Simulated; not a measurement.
# Angle-resolved view of bilayer H-MoTe2, part 2 of 5

Wanted: the bands by layer, the work function or ionisation potential, and valence spectra of bilayer H-MoTe2.

What experiments report for this system:
- Band energy, valence band top at K minus valence band top at Gamma, bilayer: 0 eV (ARPES (45 eV synchrotron); exfoliated bilayer, measured at 30-40 K; K and Gamma tops degenerate only within experimental resolution; printed as 0 without uncertainty). “Direct Measurement of the Electronic Structure and band gap nature of atomic-layer-thick 2H-MoTe2”, 2020, arxiv:2001.05894.
- Band energy, P1 minus P2 PL peak separation (P1 tentatively interlayer exciton from upper conduction band CB2 at K; compared with splitting of two lowest conduction bands at K): 33.9 meV (photoluminescence, multi-Voigt fit; exfoliated bilayer on PDMS, no applied strain; 300 K; Tentative interlayer exciton assignment; separation of overlapping fitted exciton peaks, not a direct conduction-band splitting; P1 seen only at room temperature). “Strain Induced Indirect-to-Direct Bandgap Transition, Photoluminescence Enhancement, and Linewidth Reduction in Bilayer MoTe2”, 2022, arxiv:2209.11835.
- Spin–orbit splitting, valence band splitting at K, bilayer (SOC plus interlayer coupling): 225 meV (ARPES (45 eV synchrotron), Gaussian fit of EDC; exfoliated bilayer, measured at 30-40 K; splitting combines spin-orbit and interlayer coupling; measured at a different photon energy from the monolayer). “Direct Measurement of the Electronic Structure and band gap nature of atomic-layer-thick 2H-MoTe2”, 2020, arxiv:2001.05894.

DFT, PBE, plane-wave PAW, default files, scalar-relativistic (the session's first sound run).

So far, gap on the k-mesh (eV): step 2 (the crystal that the slab is cut from) 0.760.

### 3. Relaxing the atoms

System of this step: Te2Mo. The cell holds 6 atoms: 4 Te and 2 Mo. Cell: a = 3.518 Å, b = 3.518 Å, c = 25.592 Å, α = 90.0°, β = 90.0°, γ = 120.0°. It derives from Te2Mo. How the cell was made: sheets cut from a layered crystal; 2 sheets. Regions: L1, 1 atom (1 Te); L2, 1 atom (1 Mo); L3, 1 atom (1 Te); rest, 3 atoms (2 Te and 1 Mo). Vacuum lies along c.

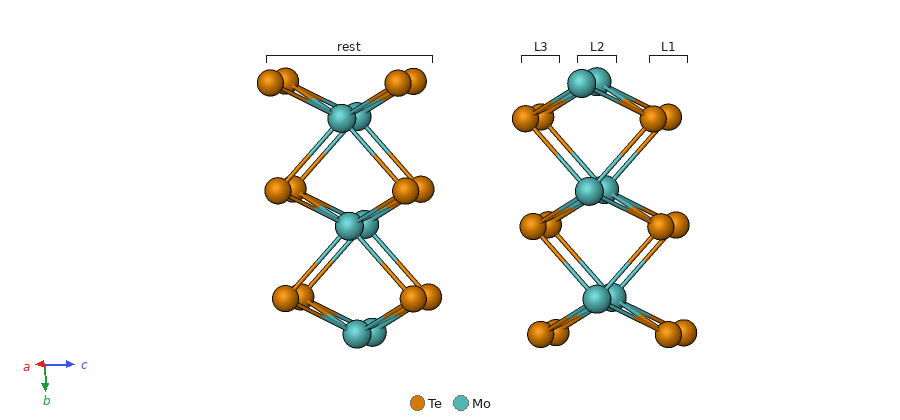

The cell of this step (tellurium orange, molybdenum teal). 2×3×1 cells are drawn.

The cut or typed positions aren't at rest, and spectra shift with geometry, so the relaxation comes first. A dispersion term is on, which sets the spacing of the sheets.

File input.yaml:

```yaml
crystal:
  lattice:
    - [3.5182, 0.0, 0.0]
    - [-1.7591, 3.046850576, 0.0]
    - [0.0, 0.0, 25.5919888]
  atoms:
    - { symbol: Te, position: [0.333333333, 0.666666667, 0.70693954] }
    - { symbol: Mo, position: [0.666666667, 0.333333333, 0.636503655] }
    - { symbol: Te, position: [0.333333333, 0.666666667, 0.566067769] }
    - { symbol: Te, position: [0.666666667, 0.333333333, 0.433932231] }
    - { symbol: Mo, position: [0.333333333, 0.666666667, 0.363496345] }
    - { symbol: Te, position: [0.666666667, 0.333333333, 0.29306046] }
kpoints:
  mp_grid: { grid: [6, 6, 1] }
scf:
  occupations: { method: fermi_dirac, width: 0.02 }
  n_extra_bands: 8
hamiltonian:
  xc: pbe
  pseudopotentials: { kind: paw }
  dispersion: d3bj
output:
  forces: true
  write_potential: true
  volumetric_format: []
relax:
  f_tol: 0.03
  max_steps: 45
  cell: { fix: [c, alpha, beta] }
```

Started as:

```
> dft run input.yaml --threads 4 --pin off --max-ram 12288MiB --backend cpu --events-out ev --progress --plain --runs-dir out
```

Numbers of over 12 decimals in the logs are rounded to 6 here.

The log of the run:

```text
[...]
Crystal: 6 atoms, lattice volume = 274.332 Å³
Basis set: ecut = 420 eV, 5347 PW (Γ), exchange–correlation on 48×48×360 points (8 copies of the dense FFT grid, shifted against one another)
Bands: 54, of which v1, the nominal top of the filled ones, is band 46 counted from 1 (45 counted from 0)
Symmetry: 12 space group operations
[...]
k-points: 7 of 36
[...]
SCF iter   1: F=—  HF=-37836.205651 eV  |F-HF|=—  |Δ(HF+E_count)|=         —  Δρ=3.53e-3  dr2=9.83e-2  ethr=1.77e-3  ⟨swp⟩=12.6  Hψ=1661  notcnv=0
[...]
SCF iter   8: F=-37836.210802 eV  HF=-37836.210802 eV  |F-HF|=3.05e-9  |Δ(HF+E_count)|=   3.10e-7  Δρ=3.65e-6  dr2=9.02e-8  ethr=1.09e-10  ⟨swp⟩=9.6  Hψ=2795  notcnv=0
SCF 1 converged in 8 iterations: F = -37836.210802 eV  dr2 = 9.02e-8
[...]
relax step   1: F+E_penalty+E_count = -37836.21080184 eV  Δ(F+E_penalty+E_count) = +0.000e0 eV  max|allowed force component| = 1.952e-1 eV/Å  Δτ_max = 0.0000 Å  P = -0.099 GPa  Ω = 274.332 Å³  fix = [c, alpha, beta]  reactions: c +0.250 GPa  (8 SCF iters, dr2 threshold 1.00e-7 eV, accepted)
Crystal: 6 atoms, lattice volume = 265.694 Å³
Basis set: ecut = 420 eV, 5179 PW (Γ), exchange–correlation on 48×48×360 points (8 copies of the dense FFT grid, shifted against one another)
[...]
iter 1 solved again at ethr=2.02e-4 eV; its pass at ethr=3.10e-3 eV (dr2=1.86e-1 eV) is discarded
[...]
SCF iter   8: F=-37836.153788 eV  HF=-37836.153788 eV  |F-HF|=2.20e-7  |Δ(HF+E_count)|=   1.76e-7  Δρ=5.77e-6  dr2=4.01e-7  ethr=6.52e-10  ⟨swp⟩=9.7  Hψ=2932  notcnv=0
SCF 2 converged in 8 iterations: F = -37836.153788 eV  dr2 = 4.01e-7
relax step   2: F+E_penalty+E_count = -37836.15378765 eV  Δ(F+E_penalty+E_count) = +5.701e-2 eV  max|allowed force component| = 6.642e-1 eV/Å  Δτ_max = 0.1912 Å  P = -0.446 GPa  Ω = 265.694 Å³  energy of the carried Pulay correction = +9.340e-4 eV  fix = [c, alpha, beta]  (8 SCF iters, dr2 threshold 6.00e-7 eV, rejected (line search))
Crystal: 6 atoms, lattice volume = 272.082 Å³
Basis set: ecut = 420 eV, 5311 PW (Γ), exchange–correlation on 48×48×360 points (8 copies of the dense FFT grid, shifted against one another)
[...]
SCF iter  11: F=-37836.223990 eV  HF=-37836.223990 eV  |F-HF|=8.00e-11  |Δ(HF+E_count)|=  4.37e-11  Δρ=6.64e-8  dr2=3.85e-11  ethr=1.00e-12  ⟨swp⟩=7.0  Hψ=1789  notcnv=0
SCF 3 converged in 11 iterations: F = -37836.223990 eV  dr2 = 3.85e-11
relax step   3: F+E_penalty+E_count = -37836.22399028 eV  Δ(F+E_penalty+E_count) = -1.319e-2 eV  max|allowed force component| = 2.402e-2 eV/Å  Δτ_max = 0.0625 Å  P = -0.149 GPa  Ω = 272.082 Å³  energy of the carried Pulay correction = +2.404e-4 eV  fix = [c, alpha, beta]  reactions: c -0.191 GPa  (11 SCF iters, accepted)
[...]
relax step   4: F+E_penalty+E_count = -37836.22486972 eV  Δ(F+E_penalty+E_count) = -8.794e-4 eV  max|allowed force component| = 4.074e-2 eV/Å  Δτ_max = 0.0205 Å  P = +0.046 GPa  Ω = 271.338 Å³  energy of the carried Pulay correction = +3.203e-4 eV  fix = [c, alpha, beta]  reactions: c +0.028 GPa  (8 SCF iters, dr2 threshold 4.11e-8 eV, accepted)
[...]
relax step   5: F+E_penalty+E_count = -37836.22501098 eV  Δ(F+E_penalty+E_count) = -1.413e-4 eV  max|allowed force component| = 1.788e-3 eV/Å  Δτ_max = 0.0060 Å  P = -0.011 GPa  Ω = 271.603 Å³  energy of the carried Pulay correction = +2.918e-4 eV  fix = [c, alpha, beta]  reactions: c -0.017 GPa  (5 SCF iters, dr2 threshold 1.04e-7 eV, accepted)
[...]
SCF iter   7: F=-37836.224695 eV  HF=-37836.224695 eV  |F-HF|=5.82e-11  |Δ(HF+E_count)|=  1.46e-11  Δρ=5.14e-8  dr2=1.49e-11  ethr=1.00e-12  ⟨swp⟩=6.9  Hψ=1978  notcnv=0
SCF 6 converged in 7 iterations: F = -37836.224695 eV  dr2 = 1.49e-11
relax step   6: F+E_penalty+E_count = -37836.22469522 eV  Δ(F+E_penalty+E_count) = +3.158e-4 eV  max|allowed force component| = 1.813e-3 eV/Å  Δτ_max = 0.0000 Å  P = -0.010 GPa  Ω = 271.603 Å³  fix = [c, alpha, beta]  reactions: c -0.016 GPa  stress off target by 7.09e-3 GPa on what of the cell is left free  SCF on the basis re-selected at this cell (its energy is not comparable with the rows above)  (7 SCF iters)
basis re-selected at this cell: Δ(F+E_penalty+E_count) = +3.158e-4 eV, ΔP = +0.000 GPa vs the last step (what re-selecting the basis moved, of the pressure what is left beyond the Pulay correction that the steps carried, after the strain that the cell walked since its last selection, with what the two solves' SCF thresholds leave and, on support functions, any second-order correction that the steps lacked; it is no m [...]
WARN: The output density's exchange-correlation potential varies sharply where the density is thin. Do not read a vacuum level from v_tot or v_xc, or from such a field of the output density. On a cell that repeats whose density bears no net charge and no dipole along the vacuum's axis use v_es (v_loc + v_h of the components); under efield.dipole_correction with no amplitude use v_es + v_field, which holds any externa [...]
SCF converged after 7 iterations
Free energy (F): -37836.224695 eV
[...]
Internal energy: -37836.224695 eV  (E = F + TS)
E sigma→0 (E₀):  -37836.224695 eV
Fermi energy:    5.243147 eV
[...]
--- Forces (eV/Å), atoms counted from 1 ---
  atom   1  Te    -0.00000000     0.00000000     0.00086394
  atom   2  Mo     0.00000000    -0.00000000    -0.00181285
  atom   3  Te    -0.00000000     0.00000000     0.00082949
  atom   4  Te     0.00000000    -0.00000000    -0.00082949
  atom   5  Mo     0.00000000     0.00000000     0.00181285
  atom   6  Te     0.00000000    -0.00000000    -0.00086394
  max |Σ_I F_I| component: 2.31e-18 eV/Å
--- Stress (GPa, compression-positive) ---
       -0.007091       0.000000       0.000000
        0.000000      -0.007091      -0.000000
       -0.000000      -0.000000      -0.016463
  P = ⅓ Tr σ = -0.0102 GPa (-0.102 kbar)
--- Band table (eV; the first three rows and the last of 7) ---
  k-point 0: bands = [... 42 lower, 3.8276, 3.8276, 3.9164, 4.8025, 7.7381, 7.7381, 7.8593, 7.8593, ... 4 higher]
  k-point 1: bands = [... 42 lower, 3.6111, 3.8832, 3.9413, 4.4180, 6.6284, 6.7460, 6.8919, 7.0562, ... 4 higher]
  k-point 2: bands = [... 42 lower, 3.5682, 3.6998, 3.9925, 4.0941, 6.0034, 6.3000, 6.3520, 6.5137, ... 4 higher]
  k-point 6: bands = [... 42 lower, 2.8519, 2.8519, 4.5341, 4.6955, 5.8336, 5.8336, 6.1141, 6.7091, ... 4 higher]
--- Relaxed structure (5 steps of the walk, 4 accepted, 1 SCFs on fresh bases) ---
  F+E_penalty+E_count = -37836.22469522 eV   max|allowed force component| = 1.813e-3 eV/Å   (the final SCF, on the basis selected at the relaxed cell)
  cell:  # Å, volume = 271.6033 Å³
    - [3.500662, 0, 0]
    - [-1.750331, 3.031662, 0]
    - [0, 0, 25.5919888]
  atoms:
    - { symbol: Te, position: [0.333333, 0.666667, 0.704723] }
    - { symbol: Mo, position: [0.666667, 0.333333, 0.633760] }
    - { symbol: Te, position: [0.333333, 0.666667, 0.562710] }
    - { symbol: Te, position: [0.666667, 0.333333, 0.437290] }
    - { symbol: Mo, position: [0.333333, 0.666667, 0.366240] }
    - { symbol: Te, position: [0.666667, 0.333333, 0.295277] }
```

Wall time 10 s (4 threads of Arm Neoverse V1, shared host); peak memory 0.72 GiB; 38 s of CPU time.

The steps of the relaxation:

```
step  energy less that of the first step (eV)  largest force component (eV/Å)  pressure (GPa)  volume (Å³)
   1                                   0.0000                          0.1952           -0.10       274.33
   2                                   0.0570                          0.6642           -0.45       265.69
   3                                  -0.0132                          0.0240           -0.15       272.08
   4                                  -0.0141                          0.0407            0.05       271.34
   5                                  -0.0142                          0.0018           -0.01       271.60
  6*                                  -0.0139                          0.0018           -0.01       271.60
```

Relaxation steps marked * repeat the geometry before them on a plane-wave basis chosen anew for their cell, so energy and pressure can jump there. Relaxation step 2 was tried and not accepted.

The run keeps the 12 symmetry operations that it works with, so distortions that break them were not tested.

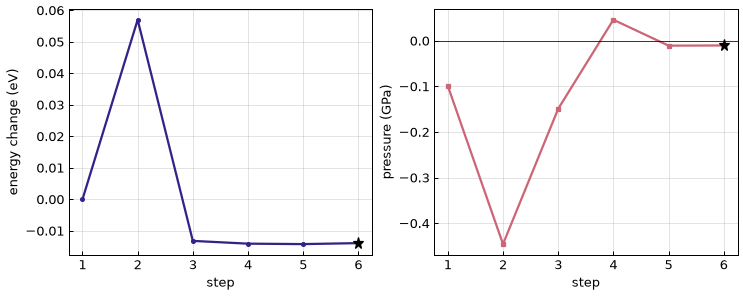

Energy and pressure along the relaxation. Stars mark steps on a basis chosen anew.

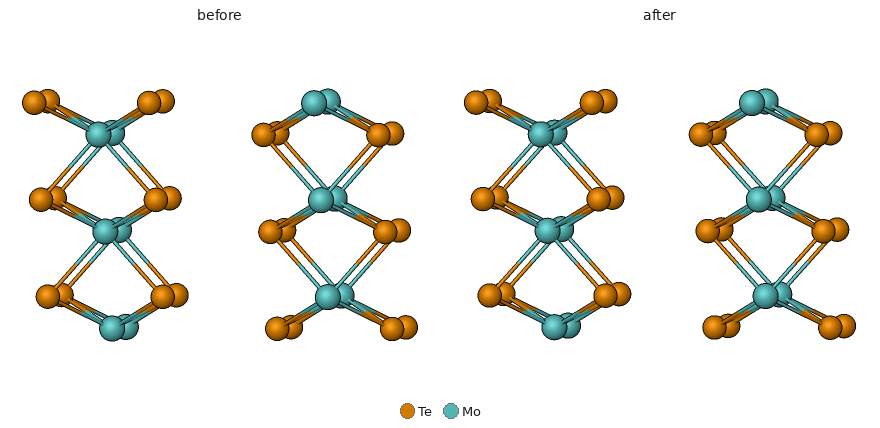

The structure before and after the relaxation, drawn at the same scale.

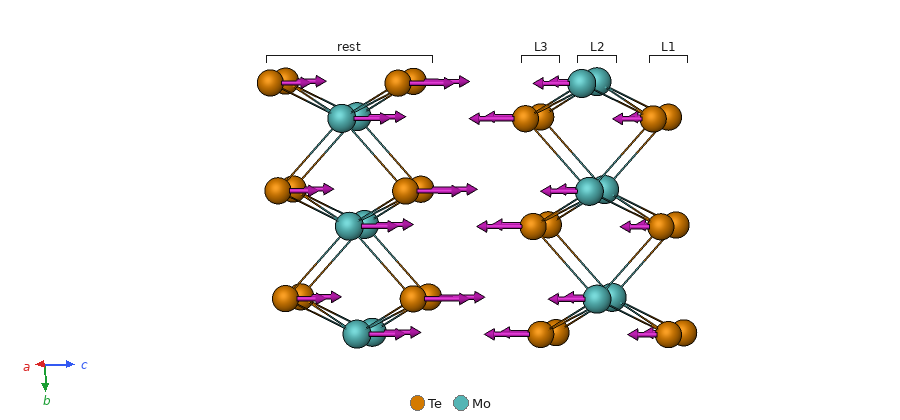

Displacements in the relaxation, exaggerated, measured against the changing cell; the longest in the cell stands for 0.09 Å. 2×3×1 cells are drawn.

```
cell as run  before  after  change
      a (Å)   3.518  3.501  -0.5 %
      b (Å)   3.518  3.501  -0.5 %
```

The atoms that moved most (Å, along periodic axes as changes of fractional coordinates times the final cell, across vacuum about the mean position):

```
atom     dx     dy      dz  length
 Te4  0.000  0.000   0.086   0.086
 Te3  0.000  0.000  -0.086   0.086
 Mo5  0.000  0.000   0.070   0.070
 Mo2  0.000  0.000  -0.070   0.070
 Te1  0.000  0.000  -0.057   0.057
 Te6  0.000  0.000   0.057   0.057
```

The relaxed structure:

```xyz
6
Lattice="3.5007 0.0000 0.0000 -1.7503 3.0317 0.0000 0.0000 0.0000 25.5920" Properties=species:S:1:pos:R:3
Te    0.0000    2.0211   18.0353
Mo    1.7503    1.0106   16.2192
Te    0.0000    2.0211   14.4009
Te    1.7503    1.0106   11.1911
Mo    0.0000    2.0211    9.3728
Te    1.7503    1.0106    7.5567
```

A gap read on the k-mesh alone can miss the band edges.

This step gave:

```
free energy                                                         : -37836.2247 eV
Fermi energy                                                        : 5.243 eV
symmetry operations                                                 : 12
pressure                                                            : -0.01021 GPa
gap on the k-mesh                                                   : 0.9170 eV
ionisation potential, upper face                                    : 4.663 eV
upper vacuum level less the lowest empty level (Kohn–Sham affinity) : 3.746 eV
ionisation potential, lower face                                    : 4.663 eV
```

The relaxation ends with a largest force component of 0.0018 eV/Å.

### 4. Layer-resolved bands, DOS and potential

This is the main run. States are solved along the surface zone's path and weighed by where they lie along the normal, since photoemission sees the top layers.

File input.yaml:

```yaml
crystal:
  lattice:
    - [3.5006622963, 0.0, 0.0]
    - [-1.7503311482, 3.0316624787, 0.0]
    - [0.0, 0.0, 25.5919888]
  atoms:
    - { symbol: Te, position: [0.3333333333, 0.6666666667, 0.7047234449] }
    - { symbol: Mo, position: [0.6666666667, 0.3333333333, 0.6337601779] }
    - { symbol: Te, position: [0.3333333333, 0.6666666667, 0.562709502] }
    - { symbol: Te, position: [0.6666666667, 0.3333333333, 0.437290498] }
    - { symbol: Mo, position: [0.3333333333, 0.6666666667, 0.3662398221] }
    - { symbol: Te, position: [0.6666666667, 0.3333333333, 0.2952765551] }
kpoints:
  mp_grid: { grid: [12, 12, 1] }
scf:
  occupations: { method: fermi_dirac, width: 0.02 }
  n_extra_bands: 9
hamiltonian:
  xc: pbe
  pseudopotentials: { kind: paw }
output:
  forces: true
  write_potential: true
  volumetric_format: []
  efg: { contact_densities: true }
  dos:
    projected: true
    de: 0.05
    e_range: [-30, 12]
    method: { smearing: { sigma: 0.12, scheme: gaussian } }
  eigenstates:
    kpoints:
      - [0.33333333, 0.33333333, 0.0]
      - [0.31666667, 0.31666667, 0.0]
      - [0.3, 0.3, 0.0]
      - [0.28333333, 0.28333333, 0.0]
      - [0.26666667, 0.26666667, 0.0]
      - [0.25, 0.25, 0.0]
      # [... 40 more points ...]
      - [0.36666667, 0.26666667, 0.0]
      - [0.35, 0.3, 0.0]
    e_range: [-8.0, 6.0]
    unfold:
      supercell_matrix: [[1, 0, 0], [0, 1, 0], [0, 0, 1]]
      layers:
        axis: 3
        edges: [0.138978, 0.401765, 0.401865, 0.598135, 0.598235, 0.861021]
```

The log of the run:

```text
[...]
Crystal: 6 atoms, lattice volume = 271.603 Å³
Basis set: ecut = 420 eV, 5299 PW (Γ), exchange–correlation on 48×48×360 points (8 copies of the dense FFT grid, shifted against one another)
Bands: 55, of which v1, the nominal top of the filled ones, is band 46 counted from 1 (45 counted from 0)
Symmetry: 12 space group operations
[...]
k-points: 19 of 144
[...]
SCF iter   1: F=—  HF=-37833.369270 eV  |F-HF|=—  |Δ(HF+E_count)|=         —  Δρ=3.54e-3  dr2=1.09e-1  ethr=1.77e-3  ⟨swp⟩=11.7  Hψ=4677  notcnv=0  defer=2
[...]
SCF iter   8: F=-37833.373178 eV  HF=-37833.373178 eV  |F-HF|=7.34e-8  |Δ(HF+E_count)|=   1.42e-7  Δρ=4.12e-6  dr2=5.96e-8  ethr=1.09e-10  ⟨swp⟩=18.2  Hψ=8251  notcnv=0
SCF 1 converged in 8 iterations: F = -37833.373178 eV  dr2 = 5.96e-8
[...]
NSCF: frozen V_eff on 48 k-points
[...]
SCF converged after 8 iterations
Free energy (F): -37833.373178 eV
[...]
Internal energy: -37833.373178 eV  (E = F + TS)
E sigma→0 (E₀):  -37833.373178 eV
Fermi energy:    5.219544 eV
[...]
--- Forces (eV/Å), atoms counted from 1 ---
  atom   1  Te    -0.00000000    -0.00000000     0.15862317
  atom   2  Mo     0.00000000     0.00000000     0.06104855
  atom   3  Te    -0.00000000    -0.00000000     0.01537701
  atom   4  Te     0.00000000     0.00000000    -0.01537701
  atom   5  Mo    -0.00000000    -0.00000000    -0.06104855
  atom   6  Te     0.00000000     0.00000000    -0.15862317
  max |Σ_I F_I| component: 2.78e-17 eV/Å
[...]
atom   1  Te V_zz =   -20.822644   η = 0.0000   by run symmetry: allowed
            electrostatic potential = -8643.126895 V   contact ρ = 1468737.351429 e/Å³
  atom   2  Mo V_zz =    -6.145014   η = 0.0000   by run symmetry: allowed
            electrostatic potential = -6345.557668 V   contact ρ = 595242.643182 e/Å³
  atom   3  Te V_zz =   -17.301939   η = 0.0000   by run symmetry: allowed
            electrostatic potential = -8643.109524 V   contact ρ = 1468740.091416 e/Å³
  atom   4  Te V_zz =   -17.301939   η = 0.0000   by run symmetry: allowed
            electrostatic potential = -8643.109524 V   contact ρ = 1468740.091416 e/Å³
  atom   5  Mo V_zz =    -6.145014   η = 0.0000   by run symmetry: allowed
            electrostatic potential = -6345.557668 V   contact ρ = 595242.643182 e/Å³
  atom   6  Te V_zz =   -20.822644   η = 0.0000   by run symmetry: allowed
            electrostatic potential = -8643.126895 V   contact ρ = 1468737.351429 e/Å³
--- Band table (eV; the first three rows and the last of 19) ---
  k-point 0: bands = [... 42 lower, 3.8275, 3.8275, 3.9168, 4.8026, 7.7377, 7.7377, 7.8591, 7.8591, ... 5 higher]
  k-point 1: bands = [... 42 lower, 3.7753, 3.9141, 3.9714, 4.7595, 7.3569, 7.4454, 7.5282, 7.6106, ... 5 higher]
  k-point 2: bands = [... 42 lower, 3.6110, 3.8832, 3.9414, 4.4176, 6.6274, 6.7454, 6.8916, 7.0559, ... 5 higher]
  k-point 18: bands = [... 42 lower, 2.8515, 2.8515, 4.5320, 4.6935, 5.8337, 5.8337, 6.1137, 6.7088, ... 5 higher]
```

It took 14 s on 4 threads; peak memory 0.9 GiB; 54 s of CPU time.

Numbers from this step:

```yaml
free_energy: -37833.3732 eV
fermi_energy: 5.220 eV
gap_on_the_k_mesh: 0.8741 eV
share_of_occupied_states_in_no_projected_shell: 0.011 of the occupied states in the window
upper_vacuum_level_less_the_lowest_empty_level_kohn_sham_affinity: 3.842 eV
gap_on_the_path: 0.821 eV
```

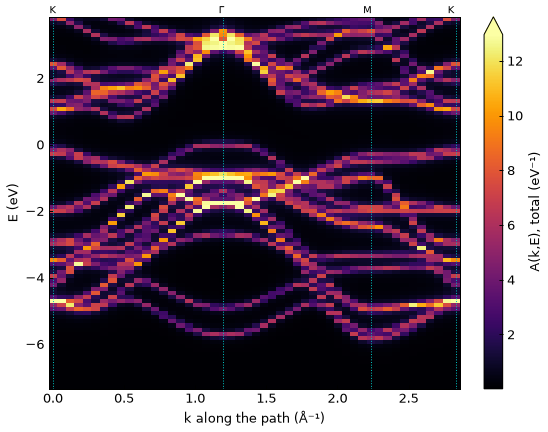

A(k,E), total over k along the path and E. Zero: valence-band maximum.

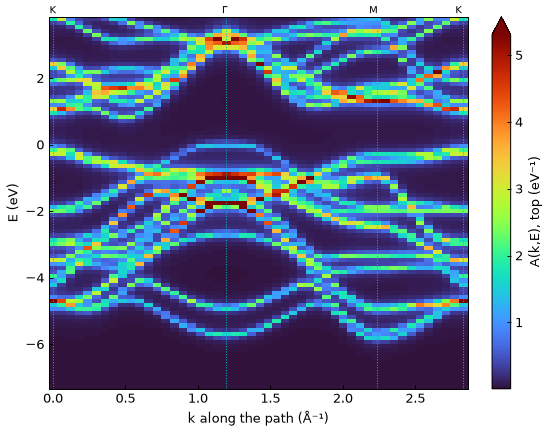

A(k,E), top over k along the path and E. Zero: valence-band maximum.

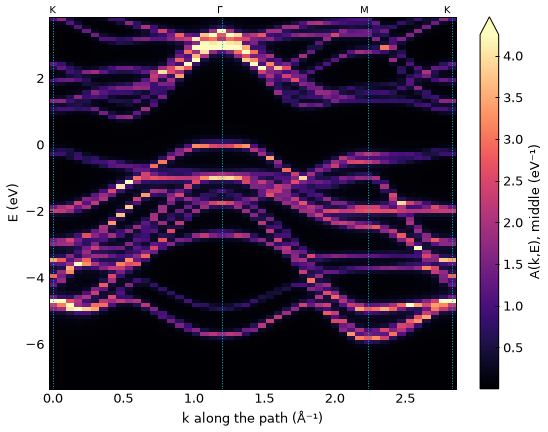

A(k,E), middle over k along the path and E. Zero: valence-band maximum.

[end of part 2 of 5]

[Logs are printed without paths, hosts, clocks, repeated set-up lines and the standing remarks that a program may print on its own settings, such as how far it seeks lower states.]

[Hosts, paths, dates, database ids (printed as entryN), source tags and the programs' standing remarks are cut or masked in the printed files.]

[Maps of the electrostatic potential energy from the program leave out the sawtooth potential of an applied field or a dipole correction, so their vacuum need not be flat; work functions include it.]
